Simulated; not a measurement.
# EuAl2S4 (Cccm): the host for defect calculations, part 3 of 4

Aim: the runs on the perfect crystal EuAl2S4 (Cccm) that a defect calculation needs first.

Plane-wave PAW DFPT, PBEsol+U; dielectric tensors, Born charges and zone-centre modes of the host; PAW set soft_1 (the session's first sound run).

So far: The starting structure; Dielectric tensors of the host; Defect free supercell relaxed in its symmetry.

**4. Defect free supercell relaxed from displaced atoms**

This step: plane-wave PAW DFT, PBEsol+U; relaxation of the defect-free supercell from random displacements, a test of the host's stability; PAW set soft_1.

The input, pristine.rattled/input.yaml:

```yaml
crystal:
  lattice:
    - [0.0, 10.2707721416, 10.3194351751]
    - [5.9215512578, 0.0, 10.3194351751]
    - [5.9215512578, 10.2707721416, 0.0]
  atoms:
    - { symbol: Eu, position: [0.375, 0.875, 0.125], spin: 7.0 }
    - { symbol: Eu, position: [0.375, 0.875, 0.625], spin: 7.0 }
    - { symbol: Eu, position: [0.875, 0.375, 0.125], spin: 7.0 }
    - { symbol: Eu, position: [0.875, 0.375, 0.625], spin: 7.0 }
    - { symbol: Eu, position: [0.125, 0.625, 0.375], spin: -7.0 }
    - { symbol: Eu, position: [0.125, 0.625, 0.875], spin: -7.0 }
    - { symbol: Eu, position: [0.625, 0.125, 0.375], spin: -7.0 }
    - { symbol: Eu, position: [0.625, 0.125, 0.875], spin: -7.0 }
    - { symbol: Al, position: [0.1184905565, 0.8815094433, 0.1197392347] }
    - { symbol: Al, position: [0.1184905565, 0.8815094433, 0.6197392347] }
    - { symbol: Al, position: [0.6184905565, 0.3815094433, 0.1197392347] }
    - { symbol: Al, position: [0.6184905565, 0.3815094433, 0.6197392347] }
    - { symbol: Al, position: [0.3815094433, 0.6184905565, 0.3802607655] }
    - { symbol: Al, position: [0.3815094433, 0.6184905565, 0.8802607655] }
    - { symbol: Al, position: [0.8815094433, 0.1184905565, 0.3802607655] }
    - { symbol: Al, position: [0.8815094433, 0.1184905565, 0.8802607655] }
    - { symbol: Al, position: [0.3697392347, 0.1302607655, 0.3684905565] }
    - { symbol: Al, position: [0.3697392347, 0.1302607655, 0.8684905565] }
    - { symbol: Al, position: [0.8697392347, 0.6302607655, 0.3684905565] }
    - { symbol: Al, position: [0.8697392347, 0.6302607655, 0.8684905565] }
    - { symbol: Al, position: [0.1302607655, 0.3697392347, 0.1315094433] }
    - { symbol: Al, position: [0.1302607655, 0.3697392347, 0.6315094433] }
    - { symbol: Al, position: [0.6302607655, 0.8697392347, 0.1315094433] }
    - { symbol: Al, position: [0.6302607655, 0.8697392347, 0.6315094433] }
    - { symbol: S, position: [0.3242718811, 0.6757281198, 0.0918856406] }
    - { symbol: S, position: [0.3242718811, 0.6757281198, 0.5918856406] }
    - { symbol: S, position: [0.8242718811, 0.1757281198, 0.0918856406] }
    - { symbol: S, position: [0.8242718811, 0.1757281198, 0.5918856406] }
    - { symbol: S, position: [0.1757281198, 0.8242718811, 0.4081143586] }
    - { symbol: S, position: [0.1757281198, 0.8242718811, 0.9081143586] }
    - { symbol: S, position: [0.6757281198, 0.3242718811, 0.4081143586] }
    - { symbol: S, position: [0.6757281198, 0.3242718811, 0.9081143586] }
    - { symbol: S, position: [0.3418856406, 0.1581143586, 0.0742718811] }
    - { symbol: S, position: [0.3418856406, 0.1581143586, 0.5742718811] }
    - { symbol: S, position: [0.8418856406, 0.6581143586, 0.0742718811] }
    - { symbol: S, position: [0.8418856406, 0.6581143586, 0.5742718811] }
    - { symbol: S, position: [0.1581143586, 0.3418856406, 0.4257281198] }
    - { symbol: S, position: [0.1581143586, 0.3418856406, 0.9257281198] }
    - { symbol: S, position: [0.6581143586, 0.8418856406, 0.4257281198] }
    - { symbol: S, position: [0.6581143586, 0.8418856406, 0.9257281198] }
    - { symbol: S, position: [0.4166894335, 0.9166894335, 0.3333105665] }
    - { symbol: S, position: [0.4166894335, 0.9166894335, 0.8333105665] }
    - { symbol: S, position: [0.9166894335, 0.4166894335, 0.3333105665] }
    - { symbol: S, position: [0.9166894335, 0.4166894335, 0.8333105665] }
    - { symbol: S, position: [0.0833105665, 0.0833105665, 0.1666894335] }
    - { symbol: S, position: [0.0833105665, 0.0833105665, 0.6666894335] }
    - { symbol: S, position: [0.5833105665, 0.5833105665, 0.1666894335] }
    - { symbol: S, position: [0.5833105665, 0.5833105665, 0.6666894335] }
    - { symbol: S, position: [0.083310566, 0.583310566, 0.166689434] }
    - { symbol: S, position: [0.083310566, 0.583310566, 0.666689434] }
    - { symbol: S, position: [0.583310566, 0.083310566, 0.166689434] }
    - { symbol: S, position: [0.583310566, 0.083310566, 0.666689434] }
    - { symbol: S, position: [0.416689434, 0.416689434, 0.333310566] }
    - { symbol: S, position: [0.416689434, 0.416689434, 0.833310566] }
    - { symbol: S, position: [0.916689434, 0.916689434, 0.333310566] }
    - { symbol: S, position: [0.916689434, 0.916689434, 0.833310566] }
magnetization:
  spin_polarized: true
  initial_magnetization: 0
  spin_locking: { lock_magnetization: hard }
basis:
  ecutwfc: 420
  xc_grid: 2
hamiltonian:
  xc: pbesol
  hubbard:
    sites: [{ species: Eu, l: f, u_eff: 6.0 }]
    projectors: ortho-atomic
  pseudopotentials: { kind: paw, paw: { folder: soft_1 }, xc_functional: pbe }
kpoints:
  mp_grid: { grid: [1, 1, 1] }
scf:
  occupations: { method: fermi_dirac, width: 0.01 }
  max_iter: 100
  lower_state_search: "off"
output:
  forces: true
relax:
  f_tol: 0.015
  max_steps: 120
  random_displacement: { amplitude: 0.06, seed: 4150 }
checkpoint:
  write: "../pristine.rattled.run"
  compress: false
  write_wavefunctions: false
  write_every: 100000
```

Command:

```
$ dft run input.yaml --threads 4 --pin off --max-ram 9420MiB --backend cpu --events-out ev --progress --plain --runs-dir out
```

Numbers of over 12 decimals in the logs are rounded to 6 here.

Output:

```text
[...]
Crystal: 56 atoms, lattice volume = 1255.233 Å³
Basis set: ecut = 420 eV, 24579 PW (Γ), exchange–correlation on 200×160×160 points (8 copies of the dense FFT grid, shifted against one another)
Bands: 244, of which v1, the nominal top of the filled ones, is band 188 counted from 1 (187 counted from 0)
Symmetry: 1 space group operations
k-points: 1
[...]
Starting moments: Σ|m| = 56 μB on 8 of 56 sites
[...]
SCF iter   1: F=—  HF=-106096.211339 eV  |F-HF|=—  |Δ(HF+E_count)|=         —  Δρ=1.29e-1 (↑1.29e-1 ↓1.29e-1)  dr2=3.58e1  dr2_m=1.84e2  M=0.000 μB ∫|m|=58.212 μB  β_m=0.30  ethr=3.10e-3  ⟨swp⟩=9.0  Hψ=2604  notcnv=0  defer=76
[...]
SCF iter  10: F=-106106.166935 eV  HF=-106106.166931 eV  |F-HF|=3.89e-6  |Δ(HF+E_count)|=   1.28e-5  Δρ=4.47e-6 (↑4.47e-6 ↓4.37e-6)  dr2=9.82e-7  dr2_m=2.54e-8  M=0.000 μB ∫|m|=56.977 μB  ethr=1.50e-9  ⟨swp⟩=5.0  Hψ=1522  notcnv=0
SCF 1 converged in 10 iterations: F = -106106.166935 eV  dr2 = 9.82e-7
[...]
relax step   1: F+E_penalty+E_count = -106106.16693493 eV  Δ(F+E_penalty+E_count) = +0.000e0 eV  max|allowed force component| = 1.564e0 eV/Å  Δτ_max = 0.0000 Å  (10 SCF iters, dr2 threshold 5.63e-6 eV, accepted)
[... the SCF cycles and remarks between the steps are left out from here to the last step ...]
relax step   2: F+E_penalty+E_count = -106106.89651072 eV  Δ(F+E_penalty+E_count) = -7.296e-1 eV  max|allowed force component| = 6.135e-1 eV/Å  Δτ_max = 0.1339 Å  (7 SCF iters, dr2 threshold 1.00e-4 eV, accepted)
relax step   3: F+E_penalty+E_count = -106107.16371270 eV  Δ(F+E_penalty+E_count) = -2.672e-1 eV  max|allowed force component| = 3.418e-2 eV/Å  Δτ_max = 0.1124 Å  (7 SCF iters, dr2 threshold 2.35e-5 eV, accepted)
SCF iter   1: F=—  HF=-106107.142884 eV  |F-HF|=—  |Δ(HF+E_count)|=         —  Δρ=1.99e-3 (↑1.76e-3 ↓1.99e-3)  dr2=3.26e-3  dr2_m=3.94e-2  M=0.000 μB ∫|m|=56.981 μB  β_m=0.30  ethr=8.15e-6  ⟨swp⟩=6.0  Hψ=1021  notcnv=0  defer=102
[...]
SCF iter   7: F=-106107.165324 eV  HF=-106107.165324 eV  |F-HF|=1.39e-7  |Δ(HF+E_count)|=   5.23e-7  Δρ=1.02e-6 (↑8.30e-7 ↓1.02e-6)  dr2=9.24e-8  dr2_m=1.73e-9  M=0.000 μB ∫|m|=56.980 μB  ethr=2.66e-11  ⟨swp⟩=3.0  Hψ=1676  notcnv=0
SCF 4 converged in 7 iterations: F = -106107.165324 eV  dr2 = 9.24e-8
relax step   4: F+E_penalty+E_count = -106107.16532422 eV  Δ(F+E_penalty+E_count) = -1.612e-3 eV  max|allowed force component| = 4.662e-3 eV/Å  Δτ_max = 0.0094 Å  (7 SCF iters, accepted)
[...]
SCF converged after 7 iterations
[...]
Magnetization: 0.0000 μB (188.0000 up, 188.0000 down)
Absolute magnetization: 56.9800 μB (∫|ρ↑−ρ↓|, with the PAW one-centre terms)
[...]
Per-site moments (μB) at R_I (Å): [(6.895576, 1.256868), (6.895733, 1.257244), (6.895827, 1.257401), [... 53 left out ...]
Free energy (F): -106107.165324 eV
[...]
Internal energy: -106107.165324 eV  (E = F + TS)
E sigma→0 (E₀):  -106107.165324 eV
Fermi energy:    7.188845 (↑ 7.189043, ↓ 7.188642) eV
[...]
--- Forces (eV/Å), atoms counted from 1 ---
  atom   1  Eu     0.00154541     0.00079765    -0.00380578
  atom   2  Eu     0.00040464    -0.00089710    -0.00077456
  atom   3  Eu     0.00054143     0.00291076    -0.00024459
  atom   4  Eu    -0.00120567    -0.00201833     0.00205741
  atom   5  Eu     0.00079691    -0.00150299     0.00046965
  atom   6  Eu     0.00085397    -0.00138943    -0.00000616
  atom   7  Eu    -0.00083183     0.00135127     0.00034715
  atom   8  Eu    -0.00161995     0.00139026    -0.00075509
  atom   9  Al     0.00466018    -0.00341429     0.00001308
  atom  10  Al    -0.00011501     0.00103903     0.00177891
  atom  11  Al     0.00008749     0.00182648     0.00045736
  atom  12  Al    -0.00130855    -0.00131876    -0.00027009
  atom  13  Al    -0.00063074     0.00088529    -0.00012070
  atom  14  Al    -0.00294987    -0.00175374     0.00180947
  atom  15  Al     0.00150521    -0.00442319     0.00064045
  atom  16  Al    -0.00050105     0.00295224    -0.00059223
  atom  17  Al     0.00173970     0.00155095     0.00002520
  atom  18  Al    -0.00315272    -0.00273097    -0.00040977
  atom  19  Al    -0.00151029    -0.00056072    -0.00276178
  atom  20  Al    -0.00174440     0.00045045    -0.00208802
  atom  21  Al     0.00373222    -0.00173257    -0.00193438
  atom  22  Al    -0.00144054     0.00175518    -0.00451444
  atom  23  Al     0.00174622     0.00037635     0.00070108
  atom  24  Al    -0.00245386    -0.00066503     0.00027401
  atom  25  S     -0.00059197     0.00057319    -0.00008485
  atom  26  S      0.00167491    -0.00161118    -0.00309882
  atom  27  S     -0.00085326    -0.00121936     0.00148964
  atom  28  S      0.00121278     0.00225691    -0.00136018
  atom  29  S     -0.00090827    -0.00005454    -0.00146279
  atom  30  S     -0.00049599     0.00180081     0.00055981
  atom  31  S      0.00180353     0.00051088    -0.00176094
  atom  32  S      0.00221156     0.00003991     0.00126486
  atom  33  S     -0.00079699     0.00040758     0.00294285
  atom  34  S     -0.00024952    -0.00121376     0.00214899
  atom  35  S     -0.00042931    -0.00125710     0.00065056
  atom  36  S      0.00062382     0.00035921    -0.00017487
  atom  37  S      0.00076047    -0.00013568     0.00079589
  atom  38  S      0.00010560     0.00211042     0.00002800
  atom  39  S     -0.00194653     0.00110587     0.00098356
  atom  40  S      0.00037008    -0.00056476     0.00285623
[...]
atom  45  S     -0.00330099     0.00124291     0.00101868
  atom  46  S     -0.00098924     0.00034855    -0.00224117
  atom  47  S      0.00082005    -0.00207519     0.00032139
  atom  48  S      0.00284542     0.00134813     0.00048661
  atom  49  S     -0.00230695     0.00203390     0.00208812
  atom  50  S      0.00010556     0.00188002     0.00255355
  atom  51  S     -0.00093223    -0.00208620     0.00171340
  atom  52  S      0.00278527    -0.00045495     0.00067920
  atom  53  S     -0.00118239    -0.00428600    -0.00192642
  atom  54  S      0.00288491     0.00284221     0.00088275
  atom  55  S     -0.00389386     0.00083248    -0.00091020
  atom  56  S      0.00125600     0.00137904    -0.00171030
  max |Σ_I F_I| component: 9.69e-5 eV/Å
--- Band table (eV) ---
[...]
Occupation matrices written to <dir>
--- Relaxed structure (4 steps of the walk, 4 accepted, 0 SCFs on fresh bases) ---
  F+E_penalty+E_count = -106107.16532422 eV   max|allowed force component| = 4.662e-3 eV/Å
  atoms:
    - { symbol: Eu, position: [0.374934, 0.874567, 0.125546] }
    - { symbol: Eu, position: [0.374795, 0.874645, 0.625741] }
    - { symbol: Eu, position: [0.874898, 0.374518, 0.125484] }
    - { symbol: Eu, position: [0.874763, 0.374637, 0.625680] }
    - { symbol: Eu, position: [0.124935, 0.624501, 0.375577] }
    - { symbol: Eu, position: [0.124875, 0.624589, 0.875530] }
    - { symbol: Eu, position: [0.624762, 0.124649, 0.375734] }
    - { symbol: Eu, position: [0.624696, 0.124704, 0.875730] }
    - { symbol: Al, position: [0.118574, 0.880811, 0.120483] }
    - { symbol: Al, position: [0.118536, 0.880995, 0.620365] }
    - { symbol: Al, position: [0.618466, 0.380891, 0.120478] }
    - { symbol: Al, position: [0.618544, 0.380915, 0.620357] }
    - { symbol: Al, position: [0.381216, 0.618350, 0.380785] }
    - { symbol: Al, position: [0.381111, 0.618210, 0.880844] }
    - { symbol: Al, position: [0.881271, 0.118190, 0.380832] }
    - { symbol: Al, position: [0.881105, 0.118306, 0.880776] }
    - { symbol: Al, position: [0.369653, 0.129707, 0.369341] }
    - { symbol: Al, position: [0.369635, 0.129773, 0.869401] }
    - { symbol: Al, position: [0.869580, 0.629918, 0.369300] }
    - { symbol: Al, position: [0.869591, 0.629830, 0.869320] }
    - { symbol: Al, position: [0.129958, 0.369486, 0.131940] }
    - { symbol: Al, position: [0.129989, 0.369494, 0.631887] }
    - { symbol: Al, position: [0.630058, 0.869336, 0.131999] }
    - { symbol: Al, position: [0.630033, 0.869390, 0.632038] }
    - { symbol: S, position: [0.324284, 0.675112, 0.092368] }
    - { symbol: S, position: [0.324261, 0.675331, 0.592346] }
    - { symbol: S, position: [0.824168, 0.175156, 0.092391] }
    - { symbol: S, position: [0.824197, 0.175267, 0.592420] }
    - { symbol: S, position: [0.175543, 0.824003, 0.408768] }
    - { symbol: S, position: [0.175402, 0.823964, 0.908938] }
    - { symbol: S, position: [0.675632, 0.323877, 0.408728] }
    - { symbol: S, position: [0.675358, 0.323981, 0.908911] }
    - { symbol: S, position: [0.341455, 0.157883, 0.075162] }
    - { symbol: S, position: [0.341494, 0.157885, 0.575091] }
    - { symbol: S, position: [0.841664, 0.657768, 0.074965] }
    - { symbol: S, position: [0.841658, 0.657797, 0.574954] }
    - { symbol: S, position: [0.158111, 0.341291, 0.426185] }
    - { symbol: S, position: [0.158111, 0.341336, 0.926189] }
    - { symbol: S, position: [0.657937, 0.841488, 0.426395] }
    - { symbol: S, position: [0.657982, 0.841391, 0.926355] }
    - { symbol: S, position: [0.416671, 0.916206, 0.333955] }
    - { symbol: S, position: [0.416623, 0.916286, 0.833926] }
    - { symbol: S, position: [0.916445, 0.416531, 0.333855] }
    - { symbol: S, position: [0.916554, 0.416378, 0.833842] }
    - { symbol: S, position: [0.083125, 0.082801, 0.167363] }
    - { symbol: S, position: [0.083038, 0.082955, 0.667394] }
    - { symbol: S, position: [0.583191, 0.582765, 0.167296] }
    - { symbol: S, position: [0.583037, 0.582846, 0.667386] }
    - { symbol: S, position: [0.082998, 0.582962, 0.167341] }
    - { symbol: S, position: [0.082975, 0.582955, 0.667348] }
    - { symbol: S, position: [0.583104, 0.082779, 0.167459] }
    - { symbol: S, position: [0.583116, 0.082795, 0.667456] }
    - { symbol: S, position: [0.416584, 0.416382, 0.334068] }
    - { symbol: S, position: [0.416577, 0.416303, 0.833715] }
    - { symbol: S, position: [0.916582, 0.916339, 0.333974] }
    - { symbol: S, position: [0.916609, 0.916362, 0.833719] }
```

Run time: 75 s. Hardware: 4 threads of Arm Neoverse V1, shared host; peak memory 2.1 GiB.

Step by step:

```csv
step,energy less that of the first step (eV),largest force component (eV/Å)
1,0.0000,1.5644
2,-0.7296,0.6135
3,-0.9968,0.0342
4,-0.9984,0.0047
```

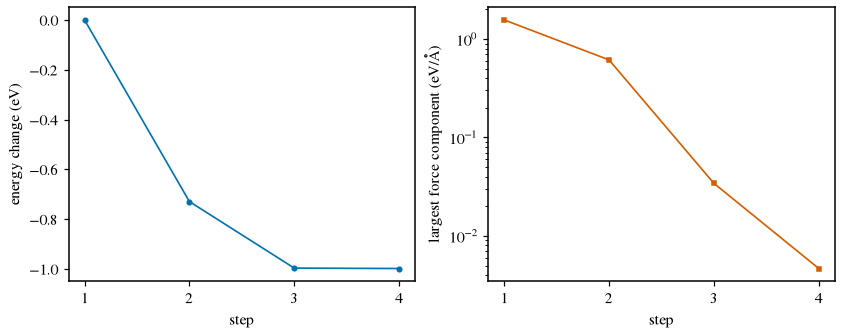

Energy and largest force along the relaxation.

Site moment by element, in μB:

```csv
element,atoms,mean,spread (r.m.s.),least,largest
Eu,8,0.00,6.90,-6.90,6.90
Al,16,0.00,0.00,0.00,0.00
S,32,0.00,0.01,-0.01,0.01
```

The atoms farthest from the mean of their element:

| atom | x, y, z (Å) | site moment (μB) |
| --- | --- | --- |
| Eu3 | 2.96, 10.27, 12.89 | 6.90 |
| Eu4 | 5.92, 15.41, 12.89 | 6.90 |
| Eu6 | 8.88, 10.27, 7.73 | -6.90 |
| Eu5 | 5.92, 5.14, 7.73 | -6.90 |
| Eu7 | 2.96, 10.28, 7.73 | -6.90 |
| Eu2 | 8.88, 10.28, 12.89 | 6.90 |
| Eu8 | 5.92, 15.41, 7.73 | -6.90 |
| Eu1 | 5.92, 5.14, 12.89 | 6.90 |

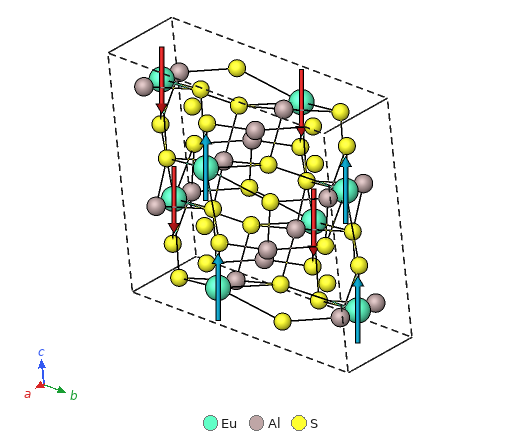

Site moment as arrows, the longest 6.90 μB. Up and down stand for the sign. Arrows give size and sign along the axis of quantisation, drawn up and down the page. The two directions have two colours. Bonds to atoms that aren't drawn are left out.

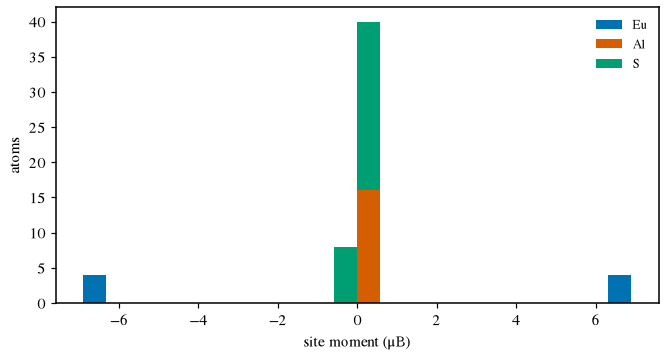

Site moment as a stacked histogram.

The relaxation ends 18 meV an atom lower than the displaced start, with a largest force component of 0.0047 eV/Å.

(Continued in part 4 of 4.)

[Logs are printed without paths, hosts, clocks, repeated set-up lines and the standing remarks that a program may print on its own settings, such as how far it seeks lower states.]

[Hosts, paths, dates, database ids (printed as entryN), source tags and the programs' standing remarks are cut or masked in the printed files.]

[Runs of the host that timed out are not shown.]

[For some hosts the program warned that the k-mesh of the response run may be too coarse for force constants and the static dielectric constant; such warnings are not always shown.]
